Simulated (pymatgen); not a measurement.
# Reading strain from powder lines: RuSb₂

RuSb₂ (space group Pnnm, No. 58), a = 5.951 Å, b = 6.674 Å and c = 3.179 Å. Kinematic patterns for Cu Kα radiation (1.5418 Å), computed for this cell and for copies with all axes scaled by +0.5 % and +1.0 %.

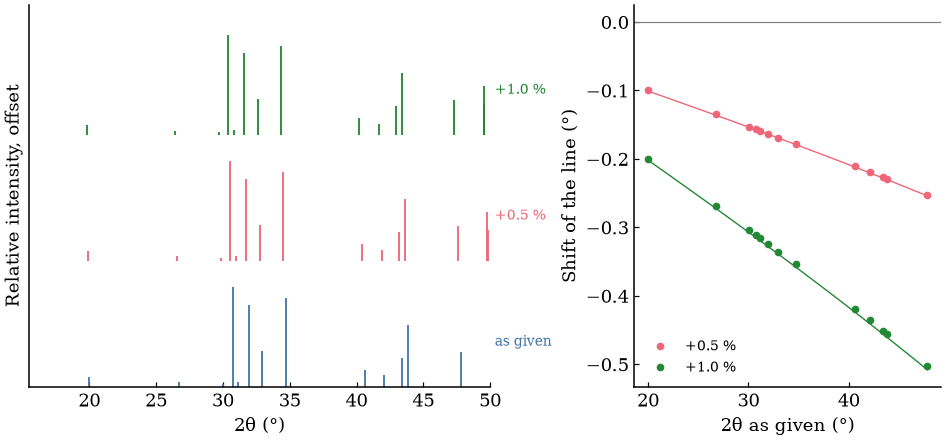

When every axis grows by 1.0 %, (110) at 19.99° moves by −0.20° and (310) at 47.83° by −0.50°. Differentiating Bragg's law gives Δ(2θ) = −2 tan θ · Δd/d (the curves on the right), so the same strain shifts lines at high angles most. That's why lattice constants are best taken from them.

Run times and hardware (pymatgen, X-ray powder pattern, Sb2Ru): 2 runs, 1.4 to 1.5 s each, on 1 thread of Arm Neoverse V1, shared host.
